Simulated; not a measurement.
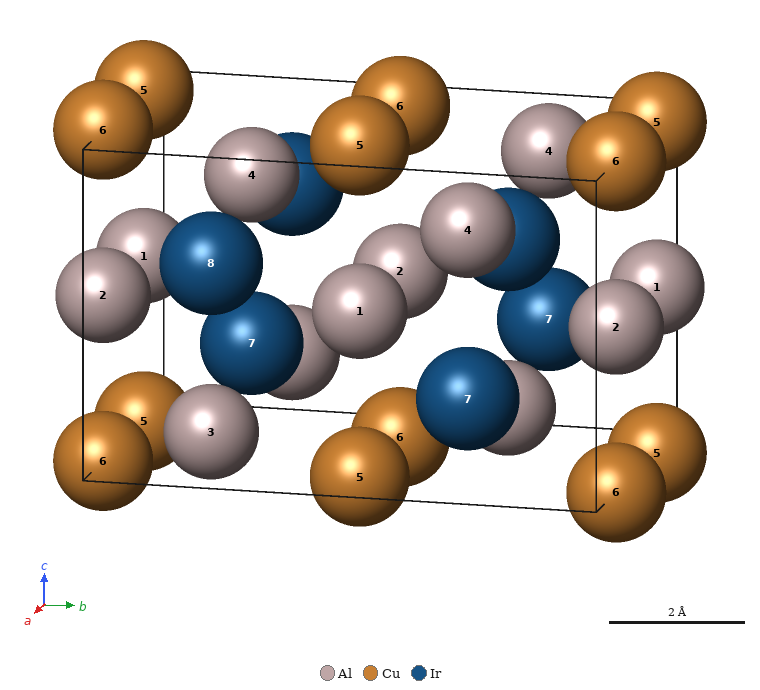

Figure 1. The structure as given in the input (spheres-only view of the cell 2 times as large as that of the calculation, set on its symmetry axes, seen slightly off an axis; atoms are numbered from 1 in the order of the input). An atom can appear more than once, as a periodic image.

Al2CuIr: single-point calculation

- system: Al2CuIr (Cmme, 8 atoms in the cell)
- method: DFT LDA, scalar-relativistic, plane waves, PAW, no spin polarisation

The structure derives from a Materials Project entry. Figures and captions count atoms from 1; the log counts them from 0 in places.

## Input file
```yaml
crystal:
  lattice:
    - [2.4830998608, -3.9456811762, 0.0]
    - [2.4830998608, 3.9456811762, 0.0]
    - [0.0, 0.0, 5.0968317707]
  atoms:
    - { symbol: Al, position: [0.25, 0.25, 0.5] }
    - { symbol: Al, position: [0.75, 0.75, 0.5] }
    - { symbol: Al, position: [0.75, 0.25, 0.17188059] }
    - { symbol: Al, position: [0.25, 0.75, 0.82811941] }
    - { symbol: Cu, position: [0.25, 0.25, 0.0] }
    - { symbol: Cu, position: [0.75, 0.75, 0.0] }
    - { symbol: Ir, position: [0.25, 0.75, 0.31958356] }
    - { symbol: Ir, position: [0.75, 0.25, 0.68041644] }
basis:
  ecutwfc: 500
  fft_grid_basis: typed
kpoints:
  mp_grid: { grid: [8, 8, 8] }
hamiltonian:
  xc: lda
  pseudopotentials: { kind: paw }
scf:
  occupations: { method: gaussian, width: 0.05 }
output:
  forces: true
  stress: true
  eigenvalues: true
  bader: true
  write_density: true
  volumetric_format: npy
  elf: true
```

Hardware: 2 threads of Arm Neoverse N1, 98 GiB of memory available, shared host.

Launch command:
```bash
dft run input.yaml --threads 2 --pin off --max-ram 4096MiB --backend cpu --events-out ev --progress --plain --runs-dir out
```

## Output
```
Engine: dft, aarch64-unknown-linux-gnu
Pseudopotentials: kind: paw
Pseudopotential: Al, paw, valence charge 3, recommended cutoff 420 eV (normal), Al.paw
Pseudopotential: Cu, paw, valence charge 19, recommended cutoff 420 eV (normal), Cu.paw
Pseudopotential: Ir, paw, valence charge 17, recommended cutoff 420 eV (normal), Ir.paw
Functional definition: SPW92
  exchange = slater_x
  correlation = pw_c
Crystal: 8 atoms, lattice volume = 99.873 Å³
Basis set: ecut = 500 eV, 2541 PW (Γ)
Bands: 51, of which v1, the nominal top of the filled ones, is band 42 counted from 1 (41 counted from 0)
Symmetry: 8 space group operations
Space group: Cmme (ITA 67), of the structure as read, at distance tolerance 4.6e-5 Å
k-points: 105 of 512
Non-local potential: Al, projectors of the file, l = 0: 2, l = 1: 2, l = 2: 1
Non-local potential: Cu, projectors of the file, l = 0: 3, l = 1: 2, l = 2: 3, l = 3: 1
Non-local potential: Ir, projectors of the file, l = 0: 3, l = 1: 2, l = 2: 2, l = 3: 1
PAW form: soft (Blöchl's): semilocal exchange-correlation on the pseudo side does not see the compensation charge
PAW frozen core: Al, regenerated for the run's functional, and the local potential with it (the file was generated under x = pbe(κ = 0.804, μ = 0.2195149727645171), c = pbe(β = 0.06672455060314922))
PAW frozen core: Cu, regenerated for the run's functional, and the local potential with it (the file was generated under x = pbe(κ = 0.804, μ = 0.2195149727645171), c = pbe(β = 0.06672455060314922))
PAW frozen core: Ir, regenerated for the run's functional, and the local potential with it (the file was generated under x = pbe(κ = 0.804, μ = 0.2195149727645171), c = pbe(β = 0.06672455060314922))
PAW one-centre angular grid: Al, 110 points (default); XC on 64 Gauss nodes
PAW one-centre angular grid: Cu, 590 points (default); XC on 64 Gauss nodes
PAW one-centre angular grid: Ir, 590 points (default); XC on 64 Gauss nodes
Initial density: superposition of atomic densities (neutral atoms: chi_scale 0, normalization atom), corrected by the library's trained network
Initial wavefunctions: pseudopotential atomic-orbital guess
Functional: x = slater, c = lda
SCF iter   1: F=—  HF=-38495.128321 eV  |F-HF|=—  |Δ(HF+E_count)|=         —  Δρ=7.80e-3  dr2=4.16e-2  ethr=1.77e-3  ⟨swp⟩=7.6  Hψ=22258  notcnv=0  defer=28
preconditioner: auto → Kerker (q_TF=auto, 2.651 Å⁻¹)  [metal: Δε(μ)=0.024 eV  Ē_g=8.057 eV  σ=0.050 eV  W_gap=0.26  n_scr=24 (ndim 8)  ℏωp=26.8 eV  f_vac=0.000  D(μ)=0.92/eV (n_scr^D=2)]
SCF iter   2: F=—  HF=-38495.118698 eV  |F-HF|=—  |Δ(HF+E_count)|=   9.62e-3  Δρ=3.66e-3  dr2=1.35e-2  ethr=4.96e-5  ⟨swp⟩=2.0  Hψ=9888  notcnv=0  defer=299
SCF iter   3: F=—  HF=-38495.115737 eV  |F-HF|=—  |Δ(HF+E_count)|=   2.96e-3  Δρ=2.12e-3  dr2=4.58e-3  ethr=1.61e-5  ⟨swp⟩=2.4  Hψ=7342  notcnv=0  defer=299
SCF iter   4: F=—  HF=-38495.114335 eV  |F-HF|=—  |Δ(HF+E_count)|=   1.40e-3  Δρ=3.38e-4  dr2=2.08e-4  ethr=5.46e-6  ⟨swp⟩=2.0  Hψ=7715  notcnv=0  defer=299
SCF iter   5: F=—  HF=-38495.114265 eV  |F-HF|=—  |Δ(HF+E_count)|=   7.00e-5  Δρ=1.82e-4  dr2=3.57e-5  ethr=2.47e-7  ⟨swp⟩=2.0  Hψ=7910  notcnv=0  defer=299
SCF iter   6: F=—  HF=-38495.114261 eV  |F-HF|=—  |Δ(HF+E_count)|=   4.55e-6  Δρ=2.82e-5  dr2=1.02e-6  ethr=4.25e-8  ⟨swp⟩=2.0  Hψ=6983  notcnv=0  defer=299
SCF iter   7: F=-38495.114261 eV  HF=-38495.114261 eV  |F-HF|=7.45e-9  |Δ(HF+E_count)|=   1.49e-7  Δρ=6.73e-6  dr2=4.07e-8  ethr=1.19e-10  ⟨swp⟩=8.2  Hψ=23284  notcnv=0
SCF 1 converged in 7 iterations: F = -38495.114261 eV  dr2 = 4.07e-8
  greatest PAW one-centre occupation: 1.000 electrons in one spin orbital (limit 2), on the Cu atom at site 5 (counted from 0), in its partial waves of l = 0
SCF converged after 7 iterations
Free energy (F): -38495.114261 eV
Harris-Foulkes:  -38495.114261 eV  (|F-HF|=7.45e-9)
Internal energy: -38495.113154 eV  (E = F + TS)
E sigma→0 (E₀):  -38495.113707 eV
Entropy (-TS):   -0.001106 eV (-0.138 meV/atom)
Fermi energy:    17.042158 eV
--- Per-component energies (eV) ---
  E_band       = -1090.124283
  E_kinetic    = 1966.016545
  E_local      = -13960.751301  (includes V_loc(G=0)·N_el)
  E_nonlocal   = 989.331354
  E_hartree    = 6137.163721
  E_xc         = -881.153527
  E_vxc        = -964.477339  (∫ρ·V_xc dr)
  E_paw        = -22865.985500  (= ΣΔE_a)
  E_vpaw       = -1394.568804  (= ΣTr[D̂ρ^β])
  E_aug_tail   = 0.000178  (compensation charges beyond the density's cutoff)
  E_ewald      = -9881.680015
  E_core_change = 1.945391  (= ΣΔE_core)
  E_smearing   = -0.001106  (= −TS)
  E_closure    = -0.000000  (closes the sum)
  Σ components = -38495.114261   (vs F -38495.114261, Δ=0.00e0)
--- Forces (eV/Å), atoms counted from 1 ---
  atom   1  Al     0.00000000     0.00000000    -0.00000000
  atom   2  Al     0.00000000     0.00000000     0.00000000
  atom   3  Al     0.00000000     0.00000000    -0.01974900
  atom   4  Al     0.00000000     0.00000000     0.01974900
  atom   5  Cu     0.00000000     0.00000000     0.00000000
  atom   6  Cu     0.00000000     0.00000000     0.00000000
  atom   7  Ir     0.00000000     0.00000000    -0.07074040
  atom   8  Ir     0.00000000     0.00000000     0.07074040
  max |Σ_I F_I| component: 0.00e0 eV/Å
--- Stress (GPa, compression-positive) ---
        7.460176       0.000000       0.000000
        0.000000       7.097243       0.000000
        0.000000       0.000000       7.269478
  P = ⅓ Tr σ = 7.2756 GPa (72.756 kbar)
--- Band table (eV; the first three rows and the last of 105) ---
  k-point 0: bands = ["-96.1485", "-96.1414", "-75.7160", "-75.7126", "-53.9801", "-53.9764", "-53.9729", "-53.9691", "-53.9673", "-53.8871", "-32.6340", "-32.6247", "-32.5933", "-32.5932", "-32.5583", "-32.5246", "4.6497", "9.0395", "9.5180", "10.0904", "11.0572", "11.1093", "11.5392", "11.5575", "11.6667", "12.2474", "12.5306", "12.7791", "12.8587", "12.9000", "12.9186", "12.9353", "13.3399", "13.4206", "13.4614", "13.5730", "13.7103", "13.9299", "14.2238", "14.3705", "14.8016", "14.8714", "18.2975", "19.1787", "19.7579", "19.9282", "20.3520", "20.7655", "20.7726", "20.8373", "21.6242"]
  k-point 1: bands = ["-96.1485", "-96.1414", "-75.7160", "-75.7126", "-53.9801", "-53.9764", "-53.9729", "-53.9691", "-53.9673", "-53.8871", "-32.6340", "-32.6248", "-32.5932", "-32.5930", "-32.5587", "-32.5247", "4.7484", "8.6776", "9.6734", "10.1561", "10.8575", "11.3233", "11.4768", "11.6113", "11.6863", "12.2576", "12.4408", "12.5235", "12.7305", "12.8243", "12.8618", "12.9384", "13.1929", "13.3866", "13.4751", "13.6177", "13.7580", "14.0523", "14.2992", "14.6288", "15.2022", "15.2189", "18.2804", "19.1790", "19.2540", "19.5636", "20.2912", "20.5702", "20.6158", "20.6553", "21.4720"]
  k-point 2: bands = ["-96.1485", "-96.1414", "-75.7160", "-75.7126", "-53.9801", "-53.9764", "-53.9729", "-53.9691", "-53.9673", "-53.8871", "-32.6340", "-32.6248", "-32.5929", "-32.5926", "-32.5596", "-32.5250", "5.0386", "7.9253", "9.9581", "10.3452", "10.8732", "11.3726", "11.3915", "11.6833", "11.7508", "12.2207", "12.2779", "12.3038", "12.3054", "12.5744", "12.6341", "12.8122", "12.8649", "13.3627", "13.4402", "13.8239", "14.2207", "14.2362", "14.2648", "15.2932", "15.9292", "16.2168", "18.2422", "18.4342", "18.9668", "19.1800", "19.8779", "20.0206", "20.2804", "20.3809", "21.0519"]
  k-point 104: bands = ["-96.1485", "-96.1414", "-75.7159", "-75.7126", "-53.9801", "-53.9765", "-53.9729", "-53.9690", "-53.9673", "-53.8871", "-32.6364", "-32.6248", "-32.5932", "-32.5914", "-32.5608", "-32.5256", "8.1242", "8.1614", "8.6452", "8.7792", "9.9937", "10.5268", "11.4323", "11.5625", "11.6591", "11.8650", "11.9262", "11.9340", "12.4158", "12.6025", "12.6173", "13.1803", "13.2146", "13.3451", "13.5532", "13.6893", "13.7101", "13.8112", "14.2806", "14.4761", "14.8337", "15.4682", "16.8487", "17.5559", "20.5167", "21.2337", "22.3166", "22.6816", "22.7066", "22.8241", "23.1148"]
--- Bader charges: 8 sites ---
  site symbol  charge [e]  shift [e]
     0     Al      1.9436     0.0002
     1     Al      1.9435     0.0002
     2     Al      1.9535     0.0003
     3     Al      1.9536     0.0003
     4     Cu     -0.6972     0.0014
     5     Cu     -0.6971     0.0014
     6     Ir     -3.1999     0.0009
     7     Ir     -3.2000     0.0009
  estimated error of the sums over rays = 7.6e-4 e
```

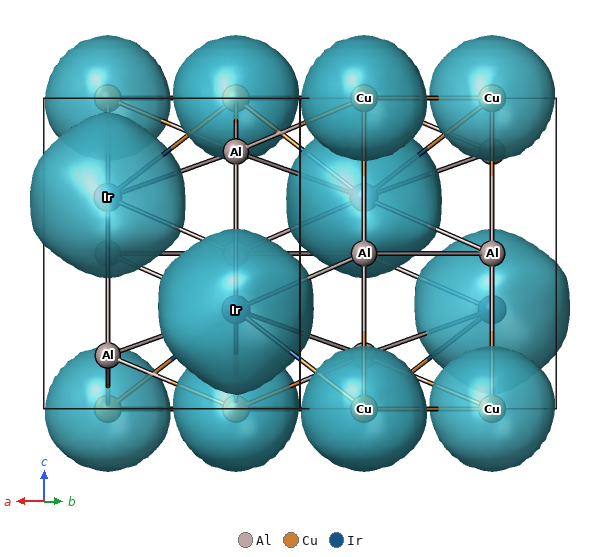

Figure 2. Isosurface of the valence pseudo-density at 0.4 e/Å³ (cyan), seen along [110]. Sticks mark near contacts. The outline is the cell set on symmetry axes. At this value the density breaks into separate islands; it holds about 80 % of the electrons treated as valence (semicore included). It is pinched off along the Al–Al (2.48 Å), Cu–Cu (2.48 Å), Al–Cu (2.49 Å) and Al–Ir (2.50 Å) contacts. On the grid the lowest density along these lines, outside the cores, is 0.27 e/Å³ (Al–Al, 2.48 Å), 0.3 e/Å³ (Cu–Cu, 2.48 Å), 0.25 e/Å³ (Al–Cu, 2.49 Å) and 0.34 e/Å³ (Al–Ir, 2.50 Å). The fields are those of the smooth PAW valence density.

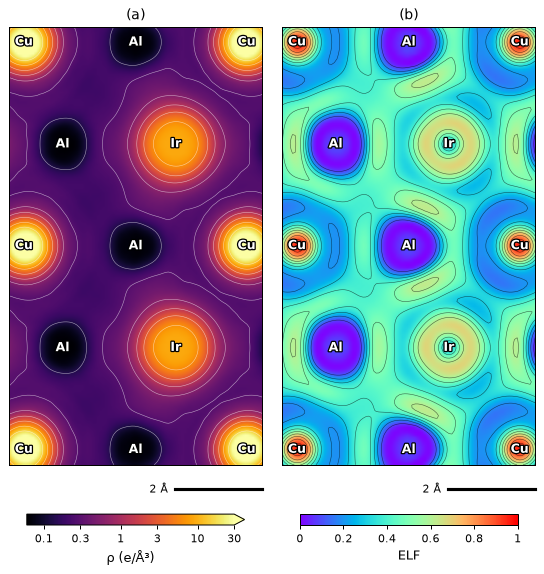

Figure 3. (a) valence charge density (pseudo); (b) electron localisation function on the (110) plane of the conventional cell. Atoms in the plane: Al, Cu and Ir. Al–Cu (2.49 Å): ρ at the midpoint is about 0.28 e/Å³; the ELF is about 0.40 at the midpoint. Al–Ir (2.51 Å): the density is about 0.49 e/Å³ at the midpoint; the ELF peaks at about 0.65 between the atoms. Cu–Ir (2.84 Å): ρ is about 0.3 e/Å³ halfway; the ELF is about 0.30 at the midpoint. Al–Cu (2.55 Å): ρ at the midpoint is about 0.26 e/Å³; the ELF is about 0.35 at the midpoint. Al–Ir (2.59 Å): ρ is about 0.41 e/Å³ halfway; the ELF is about 0.45 at the midpoint. Away from the nuclei the density in this plane falls to 0.19 e/Å³ at its lowest. The strong features right at Cu and Ir lie inside the PAW spheres (semicore, d or f shells) and say nothing about bonding.

## Results in brief

| quantity | value |
| --- | --- |
| outcome | converged |
| space group (tolerance 0.01 Å) | Cmme (67) |
| electrons treated | 84 |
| free energy | −38495.1143 eV |
| Fermi energy | 17.042 eV |
| gap on the k-point mesh | none (metallic) |
| pressure | 7.28 GPa |
| largest force (length of the vector) | 0.071 eV/Å |
| wall time | 2 min (CPU time 3.9 min) |
| peak memory | 0.71 GiB |

## Remarks

Spin–orbit coupling is left out, which matters for Ir. The cell is under a pressure of 7.3 GPa at this level, so it is not at its equilibrium volume.
